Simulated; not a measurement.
## Tuning the hybrid under G0W0: Ga2O3 (C2/m)

Aim: G0W0 for Ga2O3 (C2/m) as the exact-exchange fraction of the start is raised.

Main program and level: unnamed code; G0W0 on a series of starts, plane waves, PAW.

**Experimental background.**

- Gap 4.96 eV: direct optical gap from Tauc plot, film annealed at 800 C; UV-Vis transmission and reflection, Tauc plot; film (80 nm PE-ALD film on sapphire, annealed in O2 at 800 C for 15 min) on sapphire (“Investigation of Ga2O3-Based Deep Ultraviolet Photodetectors Using Plasma-Enhanced Atomic Layer Deposition System”, 2020, pmc:7662978).

- Gap 4.88 eV: optical direct gap from Tauc plot; optical transmission, Tauc plot; film (as-deposited 50 nm PLD film, (-201) oriented) on c-plane sapphire (“beta-phase (AlxGa1-x)2O3 thin film with Al composition more than 70%”, 2020, arxiv:2005.05799).

- Gap 4.5 eV: optical absorption edge from ellipsometry; spectroscopic ellipsometry; film (oxidised 75 nm GaSe layer, annealed at 800 C in oxygen) on Al2O3 (“Thin Ga2O3 Layers by Thermal Oxidation of van der Waals GaSe Nanostructures for Ultraviolet Photon Sensing”, 2024, pmc:11320379).

- Gap 5.01 eV: direct optical gap from Tauc plot, as-grown; optical transmittance, Tauc extrapolation; film (RF-sputtered film deposited at room temperature, 120 nm, not annealed, poorer crystallinity) on 4H-SiC (“Influence of Annealing Atmosphere on the Characteristics of Ga2O3/4H-SiC n-n Heterojunction Diodes”, 2020, pmc:7013600).

- Gap 4.65 eV: direct optical gap from Tauc extrapolation, as-deposited; optical transmittance, Tauc plot; film (polycrystalline sputtered film, about 164 nm, on sapphire, not annealed) on Al2O3 (0006) (“Effects of Post Annealing on Electrical Performance of Polycrystalline Ga2O3 Photodetector on Sapphire”, 2020, pmc:7206477).

This is a selection; 6 further reports are not listed.

Report form: the programs' logs are mostly left out.

In doubt: masses and optical values from hybrid runs of this build are listed as unsure, which bears on the screening that GW takes from such a start.

## 1. Starting point

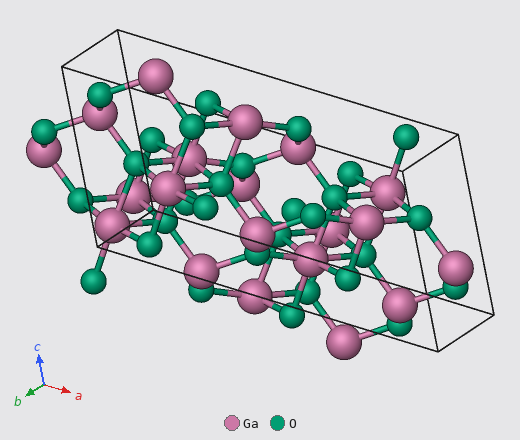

The starting structure, seen from a free direction (gallium pink, oxygen teal). 1×2×1 cells are drawn. This picture shows the conventional cell, with its axes. Some periodic images of atoms are drawn too.

The cell and positions come from the Crystallography Open Database and are kept as given unless a step says otherwise.

## 2. Start PBE

Now the one-shot GW correction: screening in the RPA, then the self-energy of the levels asked for. This step takes PAW set soft_1 files.

This step: G0W0 on PBE, plane waves, PAW; PAW set soft_1.

Contents of input.yaml:

```yaml
crystal:
  lattice:
    - [6.107, -1.51855, 0.0]
    - [6.107, 1.51855, 0.0]
    - [-1.3859888959, 0.0, 5.630008738]
  atoms:
    - { symbol: Ga, position: [0.0905, 0.0905, 0.7946] }
    - { symbol: Ga, position: [0.9095, 0.9095, 0.2054] }
    - { symbol: Ga, position: [0.65866, 0.65866, 0.31402] }
    - { symbol: Ga, position: [0.34134, 0.34134, 0.68598] }
    - { symbol: O, position: [0.1645, 0.1645, 0.1098] }
    - { symbol: O, position: [0.8355, 0.8355, 0.8902] }
    - { symbol: O, position: [0.1733, 0.1733, 0.5632] }
    - { symbol: O, position: [0.8267, 0.8267, 0.4368] }
    - { symbol: O, position: [0.4959, 0.4959, 0.2566] }
    - { symbol: O, position: [0.5041, 0.5041, 0.7434] }
kpoints:
  mp_grid: { grid: [4, 4, 2] }
hamiltonian:
  xc: pbe
  pseudopotentials: { kind: paw, paw: { folder: soft_1 } }
scf:
  occupations: { method: fixed }
gw:
  n_empty_bands: 435
  ecut_chi: 150.0
  qp_bands: [v3, c3]
  qp_kpoints: band_edges
  screening: { model: contour_deformation }
```

On the command line:

```bash
$ dft run input.yaml --threads 2 --pin off --max-ram 73728MiB --backend cuda --events-out ev --progress --plain --runs-dir out --devices 1 --max-vram 13GiB
```

Run time: 24 s. Hardware: 1 × NVIDIA H100 80GB HBM3 (shared by 6 runs) with 2 threads of AMD EPYC 7R13 (Zen 3), shared host; peak memory 1.8 GiB.

Numbers from this step:

- bands summed: 479
- RPA ε∞ on this mesh (eigenvalues): 3.953, 4.176, 4.408
- plane waves in the screening matrix: 435
- q-points in the mesh: 32
- G0W0 gap on the mesh: 4.211 eV
- k of the valence top: -0.5, -0.5, -0.5
- k of the conduction bottom: 0, 0, 0
- starting gap on the mesh: 2.443 eV
- Z at the valence top: 0.7601
- Z at the conduction bottom: 0.8263
- least direct G0W0 gap on the computed points: 4.237 eV

The gap on the mesh goes from 2.44 eV to 4.21 eV, a correction of +1.77 eV. Between the two edge states, bare exchange in place of the xc potential would open the gap by 10.34 eV, and correlation takes back 8.58 eV.

## 3. Start PBE with 20 % exact exchange

The share of exact exchange in the start is moved, to follow start and result together. These starts are built on PBE, whatever the semilocal base run was.

This step: G0W0 on PBE (exact-exchange fraction 0.2), plane waves, PAW; PAW set soft_1.

Edit input.yaml of step 2 so:

```diff
@@ -19,3 +19,3 @@
 hamiltonian:
-  xc: pbe
+  xc: { exchange: pbe, correlation: pbe, exx: { coeff: 0.2 } }
   pseudopotentials: { kind: paw, paw: { folder: soft_1 } }
```

It took 74 s on 1 × NVIDIA H100 80GB HBM3 (shared by 6 runs) with 2 threads; peak memory 2.2 GiB; 93 s of CPU time.

Numbers from this step:

- bands summed: 479
- RPA ε∞ on this mesh (eigenvalues): 3.129, 3.311, 3.329
- plane waves in the screening matrix: 435
- q-points in the mesh: 32
- G0W0 gap on the mesh: 5.163 eV
- k of the valence top: -0.5, -0.5, -0.5
- k of the conduction bottom: 0, 0, 0
- starting gap on the mesh: 4.470 eV
- Z at the valence top: 0.8003
- Z at the conduction bottom: 0.8573
- least direct G0W0 gap on the computed points: 5.175 eV

Against the run with 4×4×2 mesh, 435 empty bands, screening to 150 eV, PAW set soft_1 files on PBE, the gap moves by +0.95 eV, while the start moved by +2.03 eV.

## 4. Start PBE with 35 % exact exchange

This step: G0W0 on PBE (exact-exchange fraction 0.35), plane waves, PAW; PAW set soft_1.

Edit input.yaml of step 3 so:

```diff
@@ -19,3 +19,3 @@
 hamiltonian:
-  xc: { exchange: pbe, correlation: pbe, exx: { coeff: 0.2 } }
+  xc: { exchange: pbe, correlation: pbe, exx: { coeff: 0.35 } }
   pseudopotentials: { kind: paw, paw: { folder: soft_1 } }
```

Run time: 88 s. Hardware: 1 × NVIDIA H100 80GB HBM3 (shared by 6 runs) with 2 threads; peak memory 2.2 GiB.

This step gave:

```
bands summed                                 : 479
RPA ε∞ on this mesh (eigenvalues)            : 2.776, 2.903, 2.919
plane waves in the screening matrix          : 435
G0W0 gap on the mesh                         : 5.775 eV
k of the valence top                         : -0.5, -0.5, -0.5
k of the conduction bottom                   : 0, 0, 0
starting gap on the mesh                     : 6.056 eV
least direct G0W0 gap on the computed points : 5.781 eV
```

Against the run with 4×4×2 mesh, 435 empty bands, screening to 150 eV, PAW set soft_1 files on PBE with 20 % exact exchange, the gap moves by +0.61 eV, while the start moved by +1.59 eV.

## 5. Start PBE with 50 % exact exchange

This step: G0W0 on PBE (exact-exchange fraction 0.5), plane waves, PAW; PAW set soft_1.

Edit input.yaml of step 4 so:

```diff
@@ -19,3 +19,3 @@
 hamiltonian:
-  xc: { exchange: pbe, correlation: pbe, exx: { coeff: 0.35 } }
+  xc: { exchange: pbe, correlation: pbe, exx: { coeff: 0.5 } }
   pseudopotentials: { kind: paw, paw: { folder: soft_1 } }
```

Elapsed: 83 s, on 1 × NVIDIA H100 80GB HBM3 (shared by 6 runs) with 2 threads; peak memory 2.2 GiB.

Numbers from this step:

| Property | Result |
| --- | --- |
| bands summed | 479 |
| RPA ε∞ on this mesh (eigenvalues) | 2.523, 2.610, 2.638 |
| plane waves in the screening matrix | 435 |
| G0W0 gap on the mesh | 6.324 eV |
| k of the valence top | -0.5, -0.5, -0.5 |
| k of the conduction bottom | 0, 0, 0 |
| starting gap on the mesh | 7.674 eV |
| least direct G0W0 gap on the computed points | 6.328 eV |

Against the run with 4×4×2 mesh, 435 empty bands, screening to 150 eV, PAW set soft_1 files on PBE with 35 % exact exchange, the gap moves by +0.55 eV, while the start moved by +1.62 eV.

## 6. Start PBE with 60 % exact exchange

This step: G0W0 on PBE (exact-exchange fraction 0.6), plane waves, PAW; PAW set soft_1.

Edit input.yaml of step 5 so:

```diff
@@ -19,3 +19,3 @@
 hamiltonian:
-  xc: { exchange: pbe, correlation: pbe, exx: { coeff: 0.5 } }
+  xc: { exchange: pbe, correlation: pbe, exx: { coeff: 0.6 } }
   pseudopotentials: { kind: paw, paw: { folder: soft_1 } }
```

The job ended after 98 s (1 × NVIDIA H100 80GB HBM3 (shared by 6 runs) with 2 threads; peak memory 2.2 GiB; 1.9 min of CPU time).

Numbers from this step:

| Item | Value |
| --- | --- |
| bands summed | 479 |
| RPA ε∞ on this mesh (eigenvalues) | 2.390, 2.460, 2.490 |
| plane waves in the screening matrix | 435 |
| G0W0 gap on the mesh | 6.661 eV |
| k of the valence top | -0.5, -0.5, -0.5 |
| k of the conduction bottom | 0, 0, 0 |
| starting gap on the mesh | 8.772 eV |
| least direct G0W0 gap on the computed points | 6.665 eV |

Against the run with 4×4×2 mesh, 435 empty bands, screening to 150 eV, PAW set soft_1 files on PBE with 50 % exact exchange, the gap moves by +0.34 eV, while the start moved by +1.10 eV.

## 7. Start PBE with 90 % exact exchange

This step: G0W0 on PBE (exact-exchange fraction 0.9), plane waves, PAW; PAW set soft_1.

Edit input.yaml of step 6 so:

```diff
@@ -19,3 +19,3 @@
 hamiltonian:
-  xc: { exchange: pbe, correlation: pbe, exx: { coeff: 0.6 } }
+  xc: { exchange: pbe, correlation: pbe, exx: { coeff: 0.9 } }
   pseudopotentials: { kind: paw, paw: { folder: soft_1 } }
```

Run time: 77 s. Hardware: 1 × NVIDIA H100 80GB HBM3 (shared by 6 runs) with 2 threads; peak memory 2.2 GiB; 84 s of CPU time.

This step gave:

- bands summed: 479
- RPA ε∞ on this mesh (eigenvalues): 2.098, 2.136, 2.166
- plane waves in the screening matrix: 435
- G0W0 gap on the mesh: 7.559 eV
- k of the valence top: -0.5, -0.5, -0.5
- k of the conduction bottom: 0, 0, 0
- starting gap on the mesh: 12.13 eV
- least direct G0W0 gap on the computed points: 7.569 eV

Against the run with 4×4×2 mesh, 435 empty bands, screening to 150 eV, PAW set soft_1 files on PBE with 60 % exact exchange, the gap moves by +0.90 eV, while the start moved by +3.36 eV.

## 8. Start Hartree-Fock

This step: G0W0 on Hartree-Fock, plane waves, PAW; PAW set soft_1.

Edit input.yaml of step 7 so:

```diff
@@ -19,3 +19,3 @@
 hamiltonian:
-  xc: { exchange: pbe, correlation: pbe, exx: { coeff: 0.9 } }
+  xc: hf
   pseudopotentials: { kind: paw, paw: { folder: soft_1 } }
```

Wall time 73 s (1 × NVIDIA H100 80GB HBM3 (shared by 6 runs) with 2 threads); peak memory 2.2 GiB.

Numbers from this step:

```yaml
bands_summed: 479
rpa_eps_infinity_on_this_mesh_eigenvalues: 2.004, 2.037, 2.065
plane_waves_in_the_screening_matrix: 435
g0w0_gap_on_the_mesh: 7.755 eV
k_of_the_valence_top: -0.5, -0.5, -0.5
k_of_the_conduction_bottom: 0, 0, 0
starting_gap_on_the_mesh: 13.49 eV
least_direct_g0w0_gap_on_the_computed_points: 7.774 eV
```

Against the run with 4×4×2 mesh, 435 empty bands, screening to 150 eV, PAW set soft_1 files on PBE with 90 % exact exchange, the gap moves by +0.20 eV, while the start moved by +1.36 eV.

## 9. The series

All with 4×4×2 mesh, 435 empty bands, screening to 150 eV, PAW set soft_1 files. The hybrids mix exact exchange into PBE; the row at zero is PBE, and that at one is Hartree-Fock, without correlation. Times are wall times on 1 × NVIDIA H100 80GB HBM3 (shared by 6 runs) with 2 threads of AMD EPYC 7R13 (Zen 3), shared host, good to a factor of about two.

| exact-exchange fraction | starting gap (eV) | G0W0 gap (eV) | shift (eV) | mean RPA ε∞ | time |
| --- | --- | --- | --- | --- | --- |
| 0 | 2.44 | 4.21 | +1.77 | 4.18 | 24 s |
| 0.2 | 4.47 | 5.16 | +0.69 | 3.26 | 74 s |
| 0.35 | 6.06 | 5.77 | −0.28 | 2.87 | 88 s |
| 0.5 | 7.67 | 6.32 | −1.35 | 2.59 | 83 s |
| 0.6 | 8.77 | 6.66 | −2.11 | 2.45 | 98 s |
| 0.9 | 12.13 | 7.56 | −4.57 | 2.13 | 77 s |
| 1 | 13.49 | 7.76 | −5.74 | 2.04 | 73 s |

The parts of the quasiparticle energy at the two band edges (eV; QP = start + Σx + Σc − Vxc):

| run | edge | start | Σx | Σc | Vxc | Z | QP |
| --- | --- | --- | --- | --- | --- | --- | --- |
| PBE | valence top | 8.19 | -27.20 | 4.92 | -21.31 | 0.76 | 7.23 |
| PBE | conduction bottom | 10.63 | -12.25 | -3.65 | -16.71 | 0.83 | 11.44 |
| Hartree-Fock | valence top | 2.51 | -27.36 | 2.98 | -27.35 | 0.89 | 5.48 |
| Hartree-Fock | conduction bottom | 16.07 | -9.81 | -2.86 | -9.84 | 0.92 | 13.23 |

For a hybrid start, Vxc holds its share of exact exchange. Where G0W0 reorders the edges (Hartree-Fock), the two states listed lie further apart at the start than the starting gap.

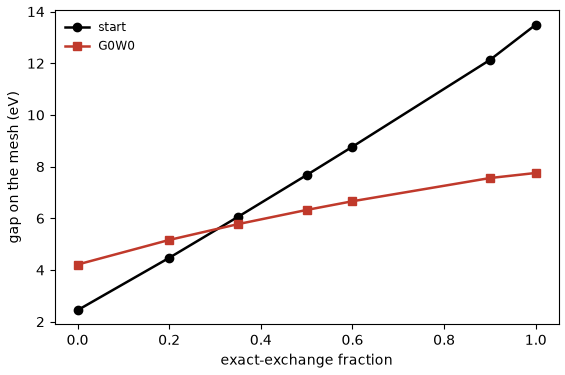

Starting and G0W0 gaps against the exact-exchange fraction.

## 10. What came out

| Quantity | Value |
| --- | --- |
| PBE | start 2.44 eV, G0W0 4.21 eV |
| PBE with 20 % exact exchange | start 4.47 eV, G0W0 5.16 eV |
| PBE with 35 % exact exchange | start 6.06 eV, G0W0 5.77 eV |
| PBE with 50 % exact exchange | start 7.67 eV, G0W0 6.32 eV |
| PBE with 60 % exact exchange | start 8.77 eV, G0W0 6.66 eV |
| PBE with 90 % exact exchange | start 12.13 eV, G0W0 7.56 eV |
| Hartree-Fock | start 13.49 eV, G0W0 7.76 eV |
| known limits | not at the basis limit; no spin-orbit coupling; coarse k mesh |

What this shows: From 0 to 1 the starting gap changes by +11.05 eV and the G0W0 gap by +3.54 eV, while the mean ε∞ goes from 4.18 to 2.04. The correction changes sign near 0.31, where start and G0W0 agree at about 5.60 eV; one over ε∞ there is 0.34. Against experiment, by G0W0@PBE: the direct gap of 4.24 eV lies −0.72 eV from the measured 4.96 eV (direct, on sapphire, 2020); the direct gap of 4.24 eV lies −0.64 eV from the measured 4.88 eV (direct, on c-plane sapphire, 2020); the gap of 4.21 eV lies −0.29 eV from the measured 4.5 eV (optical, on Al2O3, 2024); the direct gap of 4.24 eV lies −0.77 eV from the measured 5.01 eV (direct, on 4H-SiC, 2020); the direct gap of 4.24 eV lies −0.41 eV from the measured 4.65 eV (direct, on Al2O3 (0006), 2020). An exciton line or allowed optical edge lies below the quasiparticle gap by the binding energy; a forbidden edge can push the onset above it. The fundamental gap at the top of the series is 7.76 eV. These are gaps on a coarse mesh. The calculation has static nuclei and no excitons; a measured gap holds zero-point and thermal motion, which mostly lowers it. Against the values above the computed gap that would widen the miss. Too strong a screening could explain it: the start's gap is only 2.44 eV, the mesh is coarse, and one shot does not repair that. Bands and cutoff are finite, so the gap is not at the basis limit. The miss can reach some tenths of an eV and take either sign; the mesh is an error of its own. The 4×4×2 mesh is coarse for this cell (its supercell is 12 Å along the shortest edge). The RPA ε∞ on it, from the PBE start, is 3.95, 4.18 and 4.41; such meshes misread the long-range screening, most where the gap is narrow. The program warns that the mesh is coarse for exact exchange, which bears on the hybrid start's gap. The many-body steps are scalar-relativistic: spin-orbit coupling is not in them.

[Paths, hosts, dates, memory and timing lines, banners, echoed tables and standing remarks are left out of the program output.]

[Logs are printed without paths, hosts, clocks, repeated set-up lines and the standing remarks that a program may print on its own settings, such as how far it seeks lower states.]

[Runs of the session that timed out or met a known fault of the program may be left out.]

[Cells called generated may have been cut or substituted from an entry of the Crystallography Open Database or the Materials Project.]

[Hosts, paths, dates, database ids (printed as entryN), source tags and the programs' standing remarks are cut or masked in the printed files.]
